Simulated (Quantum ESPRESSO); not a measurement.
# Infrared spectrum of TlBr from first principles

TlBr (space group Fm3̄m, No. 225), a = 6.417 Å. Zone-centre modes computed with LDA in Quantum ESPRESSO, at the computed lattice constants. Each line is drawn with a width of 4 cm⁻¹, chosen for the plot; the lines are those of transverse modes, and the longitudinal ones of polar modes lie higher.

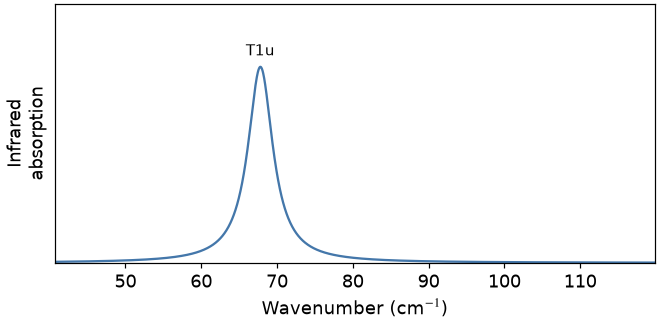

With two atoms in the primitive cell there are 3 optical modes. The two transverse ones lie at 67.8 cm⁻¹; the longitudinal one is lifted by its electric field.

TlBr normally takes another structure (Pm3̄m).

Wall times in the study that this comes from, which may hold more runs than are used here (LDA, TlBr, 2 atoms, k-mesh 6×6×6, cutoff 62 Ry), on shared hosts:

| program | run | hardware | wall time |
| --- | --- | --- | --- |
| Quantum ESPRESSO's pw.x | SCF | 4 MPI ranks of Arm Neoverse V2 | 4.3 s |
| Quantum ESPRESSO's ph.x | phonons by linear response | 4 MPI ranks of Arm Neoverse V2 | 76 s |
| Quantum ESPRESSO's dynmat.x | zone-centre modes, IR and Raman | 1 thread of Arm Neoverse V2 | 0.47 s |

Each time is that of one step. Some steps read the files of earlier runs, which need not all be listed here.

[This study's Quantum ESPRESSO runs used version 7.5.]
